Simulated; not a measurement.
# NaO+ (triplet): one geometry, many settings at distance O1–Na2 = 2.820 Å

Aim: run NaO+ (triplet) at one geometry under a spread of methods and options, and see what each costs and gives.

The runs use an electronic-structure code, Gaussian basis; the settings change from run to run.

79 further runs of the same task are left out: 65 for a known fault of the program, 11 that didn't finish, 3 set aside as unsound or not needed. Runs told in other sessions of the task aren't counted.

## (1) The system

The geometry derives from a PBE0/def2-TZVP stationary point (not a proven minimum). One bond is set to the value named and the two fragments are kept rigid.

2 atoms, charge 1, spin multiplicity 3.

Atoms are counted from 1 here; the program's logs count them from 0.

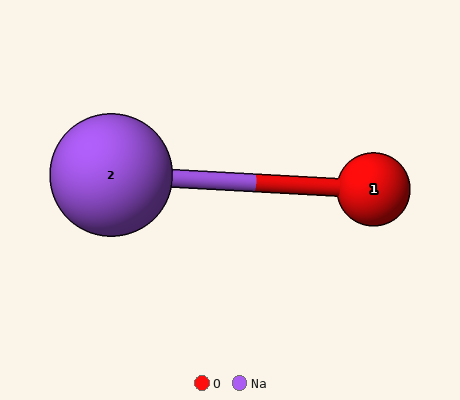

The structure; oxygen red, sodium purple; atoms are numbered from 1 in the order of the file.

## (2) NEVPT4(SD)(2,3)/cc-pVDZ

in.yaml

```yaml
crystal:
  periodic: [false, false, false]
  atoms:
    - {symbol: O, position_ang: [0.000000, 0.000000, 0.000000]}
    - {symbol: Na, position_ang: [0.000000, 0.000000, 2.820000]}
basis:
  gaussian: {orbitals: cc-pVDZ}
total_charge: 1
magnetization: {spin_polarized: false, initial_magnetization: 2}
correlation: {method: fic_nevpt4_sd, electrons: outside_noble_gas, active_space: {window: {electrons: 2, orbitals: 3}}}
scf: {lower_state_search: full}
```

Run with:

```sh
$ dft run in.yaml --threads 1 --pin off --events-out ev --progress --plain --max-ram 2393MiB
```

Standard output:

```text
Functional definition: HF
  name "HF"
  cite "Fock, Z. Phys. 61, 126 (1930) doi:10.1007/BF01340294"
  parent pbe
  exchange = exact_x
  correlation = 0
294 factors; integrals over basis functions are off by at most 7.4e-4 eV
mean field evaluation 1: about -6433.4819 eV, gradient 2.3e1 eV
mean field evaluation 2: about -6433.4826 eV, gradient 2.3e1 eV
mean field evaluation 4: about -6434.6466 eV, gradient 1.5e0 eV
mean field evaluation 8: about -6434.6581 eV, gradient 3.5e-4 eV
mean field evaluation 16: about -6434.3923 eV, gradient 8.6e-5 eV
mean field evaluation 32: about -6434.6178 eV, gradient 5.4e-1 eV
mean field evaluation 64: about -6418.4525 eV, gradient 3.4e1 eV
mean field evaluation 96: about -6434.6581 eV, gradient 2.5e-6 eV
mean field -6434.65811379 eV, -236.4693241139 hartree, gradient 1.4e-6 eV, S^2 2.000000; 11 other end points of the search recorded, 0 dependent functions left out
reference -6434.65811379 eV, -236.4693241139 hartree; 10, 8 occupied and 22, 24 virtual orbitals, 294 factors
state -6434.65811379 eV, -236.4693241139 hartree
state -6434.65811379 eV, -236.4693241139 hartree; corrected -6438.07282422 eV, -236.5948124078 hartree
WARN: 1 active orbitals are nearly empty or full. The corrections depend on them more than the energy does, and are more stable in an active space without them
Total energy: -6438.07282422 eV, -236.5948124078 hartree
```

It took 0.78 s on 1 thread of Intel Xeon at 2.60GHz, shared host.

From the report: 2 determinants; active occupations 1.00, 1.00, 0.00. The report marks this result as in doubt.

## (3) NEVPT2(4,5)/6-31G*

in.yaml

```yaml
crystal:
  periodic: [false, false, false]
  atoms:
    - {symbol: O, position_ang: [0.000000, 0.000000, 0.000000]}
    - {symbol: Na, position_ang: [0.000000, 0.000000, 2.820000]}
basis:
  gaussian: {orbitals: "6-31G*"}
total_charge: 1
magnetization: {spin_polarized: false, initial_magnetization: 2}
correlation: {method: sc_nevpt2, electrons: all, active_space: {window: {electrons: 4, orbitals: 5}}}
```

Launched as before.

Standard output:

```text
Functional definition: HF
  name "HF"
  cite "Fock, Z. Phys. 61, 126 (1930) doi:10.1007/BF01340294"
  parent pbe
  exchange = exact_x
  correlation = 0
284 factors; integrals over basis functions are off by at most 6.2e-4 eV
mean field evaluation 1: about -6432.9215 eV, gradient 2.4e1 eV
mean field evaluation 2: about -6432.9200 eV, gradient 2.4e1 eV
mean field evaluation 4: about -6434.0877 eV, gradient 1.5e0 eV
mean field evaluation 8: about -6434.0982 eV, gradient 1.5e-4 eV
mean field evaluation 16: about -6433.8206 eV, gradient 1.1e-4 eV
mean field evaluation 32: about -6433.8205 eV, gradient 1.0e-1 eV
mean field -6434.09821382 eV, -236.4487481694 hartree, gradient 1.3e-6 eV, S^2 2.000000; 7 other end points of the search recorded, 0 dependent functions left out
reference -6434.09821382 eV, -236.4487481694 hartree; 10, 8 occupied and 24, 26 virtual orbitals, 284 factors
state -6434.71766202 eV, -236.4715124709 hartree
state -6434.71766202 eV, -236.4715124709 hartree; corrected -6437.11992568 eV, -236.5597940321 hartree
Total energy: -6437.11992568 eV, -236.5597940321 hartree
```

Run time: 1.2 s. Hardware: 1 thread of Intel Xeon at 2.60GHz, shared host.

From the report: 52 determinants; active occupations 1.98, 1.00, 1.00, 0.02, 0.00.

## (4) MP2 on ROHF/6-31G

in.yaml

```yaml
crystal:
  periodic: [false, false, false]
  atoms:
    - {symbol: O, position_ang: [0.000000, 0.000000, 0.000000]}
    - {symbol: Na, position_ang: [0.000000, 0.000000, 2.820000]}
basis:
  gaussian: {orbitals: 6-31G}
total_charge: 1
magnetization: {spin_polarized: false, initial_magnetization: 2}
correlation: {method: mp2, electrons: outside_noble_gas}
output: {forces: true}
```

Launched as before.

Standard output, shortened:

```text
Functional definition: HF
  name "HF"
  cite "Fock, Z. Phys. 61, 126 (1930) doi:10.1007/BF01340294"
  parent pbe
[...]
207 factors; integrals over basis functions are off by at most 4.3e-4 eV
[...]
mean field -6434.04054301 eV, -236.4466288064 hartree, gradient 9.5e-7 eV, S^2 2.000000; 9 other end points of the search recorded, 0 dependent functions left out
[...]
6 core orbitals not correlated: weight in the atoms' cores, before any rotation towards them, 1.000 or more for the frozen orbitals, at most 0.000 for the correlated occupied ones
reference -6434.04054301 eV, -236.4466288064 hartree; 4, 2 occupied and 12, 14 virtual orbitals, 207 factors
second order -1.39745840 eV of doubles, -0.03744668 eV of singles
[...]
Total energy: -6435.47544810 eV, -236.4993605956 hartree
Atom 0 at     0.000000     0.000000     0.000000 Å, force     0.000000    -0.000000     0.154460 eV/Å
Atom 1 at     0.000000     0.000000     2.820000 Å, force     0.000000     0.000000    -0.154460 eV/Å
Dipole moment:    -0.000000     0.000000     1.113605 e Å
```

Run time: 0.36 s. Hardware: 1 thread of Intel Xeon at 2.60GHz, shared host.

## (5) MRCISD+Q(2,9)/6-31G

Changes to in.yaml since step 4:

```diff
@@ -9,3 +9,3 @@
 magnetization: {spin_polarized: false, initial_magnetization: 2}
-correlation: {method: mp2, electrons: outside_noble_gas}
-output: {forces: true}
+hamiltonian: {pseudopotentials: {relativity: scalar}}
+correlation: {method: fic_mrcisd_q, electrons: outside_noble_gas, active_space: {window: {electrons: 2, orbitals: 9}}}
```

The command is unchanged.

Standard output, shortened:

```text
Functional definition: HF
  name "HF"
  cite "Fock, Z. Phys. 61, 126 (1930) doi:10.1007/BF01340294"
  parent pbe
[...]
207 factors; integrals over basis functions are off by at most 4.3e-4 eV
[...]
mean field -6440.61418100 eV, -236.6882055466 hartree, gradient 9.5e-7 eV, S^2 2.000000; 9 other end points of the search recorded, 0 dependent functions left out
reference -6440.61418100 eV, -236.6882055466 hartree; 10, 8 occupied and 12, 14 virtual orbitals, 207 factors
state -6440.72368017 eV, -236.6922295668 hartree
contracted CI cycle   1: correlation 0.00000000 eV, 0.0000000000 hartree, residual 1.15e1 eV
contracted CI cycle   2: correlation -1.50465508 eV, -0.0552950544 hartree, residual 1.75e0 eV
contracted CI cycle   3: correlation -1.55884991 eV, -0.0572866775 hartree, residual 4.41e-1 eV
contracted CI cycle   4: correlation -1.56221449 eV, -0.0574103237 hartree, residual 1.23e-1 eV
contracted CI cycle   5: correlation -1.56258243 eV, -0.0574238453 hartree, residual 3.59e-2 eV
contracted CI cycle   6: correlation -1.56260906 eV, -0.0574248238 hartree, residual 1.31e-2 eV
contracted CI cycle   7: correlation -1.56261221 eV, -0.0574249394 hartree, residual 3.47e-3 eV
contracted CI cycle   8: correlation -1.56261239 eV, -0.0574249463 hartree, residual 8.50e-4 eV
state -6440.72368017 eV, -236.6922295668 hartree; corrected -6442.32135028 eV, -236.7509428607 hartree
WARN: 5 active orbitals are nearly empty or full. The corrections depend on them more than the energy does, and are more stable in an active space without them
Total energy: -6442.32135028 eV, -236.7509428607 hartree
Relativity: scalar
```

Run time: 3.3 s. Hardware: 1 thread of Intel Xeon at 2.60GHz, shared host; peak memory 0.32 GiB.

From the report: 18 determinants; active occupations 1.00, 1.00, 0.00, 0.00, 0.00, 0.00, 0.00, 0.00, 0.00. The report marks this result as in doubt.

## (6) BCCD on UHF/cc-pVDZ

in.yaml

```yaml
crystal:
  periodic: [false, false, false]
  atoms:
    - {symbol: O, position_ang: [0.000000, 0.000000, 0.000000]}
    - {symbol: Na, position_ang: [0.000000, 0.000000, 2.820000]}
basis:
  gaussian: {orbitals: cc-pVDZ}
total_charge: 1
magnetization: {spin_polarized: true, initial_magnetization: 2}
correlation: {method: bccd, electrons: valence}
scf: {lower_state_search: light}
output: {forces: true}
```

Same command.

Standard output, shortened:

```text
Functional definition: HF
  name "HF"
  cite "Fock, Z. Phys. 61, 126 (1930) doi:10.1007/BF01340294"
  parent pbe
[...]
294 factors; integrals over basis functions are off by at most 7.4e-4 eV
[...]
mean field -6434.80211953 eV, -236.4746162271 hartree, gradient 1.7e-6 eV, S^2 2.007585; 7 other end points of the search recorded, 0 dependent functions left out
determinant -6434.80211953 eV, -236.4746162271 hartree, with singles and doubles -6438.04949395 eV, -236.5939550360 hartree
determinant -6434.52232614 eV, -236.4643340098 hartree, with singles and doubles -6437.75211615 eV, -236.5830266033 hartree
determinant -6434.80211953 eV, -236.4746162271 hartree, with singles and doubles -6438.07451823 eV, -236.5948746612 hartree
determinant -6434.52232614 eV, -236.4643340098 hartree, with singles and doubles -6437.77461069 eV, -236.5838532627 hartree
2 core orbitals not correlated: weight in the atoms' cores, before any rotation towards them, 1.000 or more for the frozen orbitals, at most 0.000 for the correlated occupied ones
reference -6434.80211953 eV, -236.4746162271 hartree; 8, 6 occupied and 22, 24 virtual orbitals, 294 factors
second order -2.85090372 eV of doubles, -0.00000000 eV of singles
cycle   1  -3.27070645 eV  change    1.7e-3 eV  update   1.9e-3
[...]
cycle  10  -3.27040896 eV  change   -6.9e-8 eV  update   1.3e-7
[...]
Total energy: -6438.07252849 eV, -236.5948015397 hartree
Atom 0 at     0.000000     0.000000     0.000000 Å, force     0.000000    -0.000000     0.143921 eV/Å
Atom 1 at     0.000000     0.000000     2.820000 Å, force     0.000000    -0.000000    -0.143921 eV/Å
Dipole moment:    -0.000000     0.000000     1.083842 e Å
```

Wall time 3 s (1 thread of Intel Xeon at 2.60GHz, shared host).

From the report: ⟨S²⟩ of the determinant 2.008 (pure triplet: 2.00); correlation -3.2704 eV; largest double amplitude 0.04.

## (7) CCSDT on ROHF/STO-3G

in.yaml

```yaml
crystal:
  periodic: [false, false, false]
  atoms:
    - {symbol: O, position_ang: [0.000000, 0.000000, 0.000000]}
    - {symbol: Na, position_ang: [0.000000, 0.000000, 2.820000]}
basis:
  gaussian: {orbitals: STO-3G}
total_charge: 1
magnetization: {spin_polarized: false, initial_magnetization: 2}
correlation: {method: ccsdt, electrons: outside_noble_gas}
accuracy: high
```

Launched as before.

Standard output, shortened:

```text
Functional definition: HF
  name "HF"
  cite "Fock, Z. Phys. 61, 126 (1930) doi:10.1007/BF01340294"
  parent pbe
[...]
212 factors; integrals over basis functions are off by at most 1.5e-7 eV
[...]
mean field -6356.56575971 eV, -233.5994830342 hartree, gradient 4.8e-9 eV, S^2 2.000000; 6 other end points of the search recorded, 0 dependent functions left out
[...]
determinant -6356.56575971 eV, -233.5994830342 hartree, with singles and doubles -6356.57348565 eV, -233.5997669573 hartree
determinant -6356.31832527 eV, -233.5903899865 hartree, with singles and doubles -6356.32186735 eV, -233.5905201553 hartree
determinant -6356.56575971 eV, -233.5994830342 hartree, with singles and doubles -6356.57626852 eV, -233.5998692258 hartree
determinant -6356.31832527 eV, -233.5903899865 hartree, with singles and doubles -6356.32314564 eV, -233.5905671317 hartree
6 core orbitals not correlated: weight in the atoms' cores, before any rotation towards them, 1.000 or more for the frozen orbitals, at most 0.000 for the correlated occupied ones
reference -6356.56575971 eV, -233.5994830342 hartree; 4, 2 occupied and 4, 6 virtual orbitals, 212 factors
second order -0.00418655 eV of doubles, -0.00353939 eV of singles
cycle   1  -0.00901249 eV  change   -1.3e-3 eV  update   4.5e-3
[...]
cycle  20  -0.01051230 eV  change   7.9e-12 eV  update  7.1e-10
Total energy: -6356.57627201 eV, -233.5998693543 hartree
```

Run time: 0.84 s. Hardware: 1 thread of Intel Xeon at 2.60GHz, shared host.

From the report: correlation -0.0105 eV; T1 0.004; largest double amplitude 0.01.

## (8) MRCISD+Q(6,6)/cc-pVDZ

in.yaml

```yaml
crystal:
  periodic: [false, false, false]
  atoms:
    - {symbol: O, position_ang: [0.000000, 0.000000, 0.000000]}
    - {symbol: Na, position_ang: [0.000000, 0.000000, 2.820000]}
basis:
  gaussian: {orbitals: cc-pVDZ}
total_charge: 1
magnetization: {spin_polarized: false, initial_magnetization: 2}
correlation: {method: fic_mrcisd_q, electrons: outside_noble_gas, active_space: {window: {electrons: 6, orbitals: 6}}}
```

Same command.

Standard output, shortened:

```text
Functional definition: HF
  name "HF"
  cite "Fock, Z. Phys. 61, 126 (1930) doi:10.1007/BF01340294"
  parent pbe
[...]
294 factors; integrals over basis functions are off by at most 7.4e-4 eV
[...]
mean field -6434.65811379 eV, -236.4693241139 hartree, gradient 1.4e-6 eV, S^2 2.000000; 7 other end points of the search recorded, 0 dependent functions left out
reference -6434.65811379 eV, -236.4693241139 hartree; 10, 8 occupied and 22, 24 virtual orbitals, 294 factors
state -6435.51748486 eV, -236.5009054181 hartree
contracted CI cycle   1: correlation 0.00000000 eV, 0.0000000000 hartree, residual 1.76e1 eV
contracted CI cycle   2: correlation -2.46043184 eV, -0.0904192022 hartree, residual 2.43e0 eV
contracted CI cycle   3: correlation -2.50907567 eV, -0.0922068300 hartree, residual 3.98e-1 eV
contracted CI cycle   4: correlation -2.51072095 eV, -0.0922672930 hartree, residual 8.81e-2 eV
contracted CI cycle   5: correlation -2.51080366 eV, -0.0922703326 hartree, residual 1.88e-2 eV
contracted CI cycle   6: correlation -2.51080706 eV, -0.0922704577 hartree, residual 4.06e-3 eV
contracted CI cycle   7: correlation -2.51080724 eV, -0.0922704643 hartree, residual 9.55e-4 eV
state -6435.51748486 eV, -236.5009054181 hartree; corrected -6438.08704917 eV, -236.5953351650 hartree
Total energy: -6438.08704917 eV, -236.5953351650 hartree
```

Wall time 1.5 s (1 thread of Intel Xeon at 2.60GHz, shared host).

From the report: 104 determinants; active occupations 1.99, 1.98, 1.00, 1.00, 0.01, 0.01.

## (9) HF (ROHF)/def2-mTZVP

in.yaml

```yaml
crystal:
  periodic: [false, false, false]
  atoms:
    - {symbol: O, position_ang: [0.000000, 0.000000, 0.000000]}
    - {symbol: Na, position_ang: [0.000000, 0.000000, 2.820000]}
basis:
  gaussian: {orbitals: def2-mTZVP}
total_charge: 1
magnetization: {spin_polarized: false, initial_magnetization: 2}
hamiltonian: {xc: hf}
accuracy: high
output: {forces: true, orbitals: {seedname: orbitals}}
```

Same command.

Standard output, shortened:

```text
Functional definition: HF
  name "HF"
  cite "Fock, Z. Phys. 61, 126 (1930) doi:10.1007/BF01340294"
  parent pbe
[...]
631 factors; integrals over basis functions are off by at most 5.7e-9 eV
[...]
mean field -6435.15473015 eV, -236.4875744283 hartree, gradient 1.7e-8 eV, S^2 2.000000; 4 other end points of the search recorded, 0 dependent functions left out
[...]
reference -6435.15473015 eV, -236.4875744283 hartree; 10, 8 occupied and 28, 30 virtual orbitals, 631 factors
Total energy: -6435.15473015 eV, -236.4875744283 hartree
Atom 0 at     0.000000     0.000000     0.000000 Å, force     0.000000    -0.000000     0.159416 eV/Å
Atom 1 at     0.000000     0.000000     2.820000 Å, force    -0.000000    -0.000000    -0.159416 eV/Å
Dipole moment:     0.000000    -0.000000     1.094691 e Å
```

Run time: 0.63 s. Hardware: 1 thread of Intel Xeon at 2.60GHz, shared host.

## (10) MRCISD+Q(2,4)/STO-3G

in.yaml

```yaml
crystal:
  periodic: [false, false, false]
  atoms:
    - {symbol: O, position_ang: [0.000000, 0.000000, 0.000000]}
    - {symbol: Na, position_ang: [0.000000, 0.000000, 2.820000]}
basis:
  gaussian: {orbitals: STO-3G, point_charges: [{charge: 0.50, position_ang: [4.895, 0.681, 0.432]}]}
total_charge: 1
magnetization: {spin_polarized: false, initial_magnetization: 2}
correlation: {method: fic_mrcisd_q, electrons: valence, active_space: {window: {electrons: 2, orbitals: 4}, states: [{multiplicity: 3, weights: [1, 0.5]}]}}
scf: {lower_state_search: full}
```

Launched as before.

Standard output, shortened:

```text
Functional definition: HF
  name "HF"
  cite "Fock, Z. Phys. 61, 126 (1930) doi:10.1007/BF01340294"
  parent pbe
[...]
210 factors; integrals over basis functions are off by at most 1.7e-7 eV
[...]
mean field -6355.24889384 eV, -233.5510891061 hartree, gradient 2.2e-6 eV, S^2 2.000000; 14 other end points of the search recorded, 0 dependent functions left out
reference -6355.24889384 eV, -233.5510891061 hartree; 10, 8 occupied and 4, 6 virtual orbitals, 210 factors
state -6355.20840500 eV, -233.5496011687 hartree
state -6336.57479219 eV, -232.8648285283 hartree
contracted CI cycle   1: correlation 0.00000000 eV, 0.0000000000 hartree, residual 1.18e1 eV
contracted CI cycle   2: correlation -1.05591970 eV, -0.0388043332 hartree, residual 1.63e0 eV
contracted CI cycle   3: correlation -1.09876742 eV, -0.0403789579 hartree, residual 1.25e-1 eV
contracted CI cycle   4: correlation -1.09897653 eV, -0.0403866424 hartree, residual 1.90e-2 eV
[...]
contracted CI cycle  18: correlation -2.17793625 eV, -0.0800376808 hartree, residual 2.40e-3 eV
contracted CI cycle  19: correlation -2.17793645 eV, -0.0800376882 hartree, residual 2.65e-3 eV
contracted CI cycle  20: correlation -2.17793628 eV, -0.0800376820 hartree, residual 2.10e-3 eV
contracted CI cycle  21: correlation -2.17793636 eV, -0.0800376848 hartree, residual 7.63e-4 eV
contracted CI cycle  22: correlation -2.17793637 eV, -0.0800376854 hartree, residual 4.97e-4 eV
contracted CI cycle  23: correlation -2.17793638 eV, -0.0800376857 hartree, residual 2.99e-4 eV
contracted CI cycle  24: correlation -2.17793638 eV, -0.0800376858 hartree, residual 4.46e-4 eV
contracted CI cycle  25: correlation -2.17793638 eV, -0.0800376857 hartree, residual 2.84e-4 eV
contracted CI cycle  26: correlation -2.17793638 eV, -0.0800376857 hartree, residual 1.08e-4 eV
state -6336.57479219 eV, -232.8648285283 hartree; corrected -6339.27679285 eV, -232.9641252210 hartree
WARN: 1 active orbitals are nearly empty or full. The corrections depend on them more than the energy does, and are more stable in an active space without them
Total energy: -6350.63782005 eV, -233.3816352698 hartree
```

It took 0.48 s on 1 thread of Intel Xeon at 2.60GHz, shared host.

From the report: 16 determinants; active occupations (of the averaged states) 1.00, 0.67, 0.33, 0.00. The report marks this result as in doubt.

## (11) All runs side by side

Where basis and cores are those of an earlier FCI/cc-pVDZ run (-6438.0812 eV), and the records show the same count of frozen orbitals and kind of state, the miss against it is given; a blank cell means that this couldn't be shown. † marks a result that the program doubts.

| level | correlated | functions | energy (eV) | from FCI (meV) | time |
| --- | --- | --- | --- | --- | --- |
| NEVPT4(SD)(2,3)/cc-pVDZ † | outside noble gas | 32 | -6438.0728 | 8.4 | 0.78 s |
| NEVPT2(4,5)/6-31G* | all | 34 | -6437.1199 |  | 1.2 s |
| MP2 on ROHF/6-31G | outside noble gas | 22 | -6435.4754 |  | 0.36 s |
| MRCISD+Q(2,9)/6-31G (relativity set) † | outside noble gas | 22 | -6442.3214 |  | 3.3 s |
| BCCD on UHF/cc-pVDZ | valence | 32 | -6438.0725 |  | 3 s |
| CCSDT on ROHF/STO-3G | outside noble gas | 14 | -6356.5763 |  | 0.84 s |
| MRCISD+Q(6,6)/cc-pVDZ | outside noble gas | 32 | -6438.0870 | -5.9 | 1.5 s |
| HF (ROHF)/def2-mTZVP |  | 38 | -6435.1547 |  | 0.63 s |
| MRCISD+Q(2,4)/STO-3G (mean of several states, beside a point charge) † | valence | 14 | -6350.6378 |  | 0.48 s |

## (12) What came out

| quantity | value |
| --- | --- |
| runs | 9 |
| quickest | MP2 on ROHF/6-31G, 0.36 s |
| slowest | MRCISD+Q(2,9)/6-31G (relativity set) †, 3.3 s |

**Reading.** Total energies in different bases, with other cores or another treatment of relativity can't be set against each other. MRCISD+Q(2,9)/6-31G (relativity set) † took 9 times as long as MP2 on ROHF/6-31G; the jobs differ in more than the method. Among the correlated runs with a miss given, it spans -6 to +8 meV.
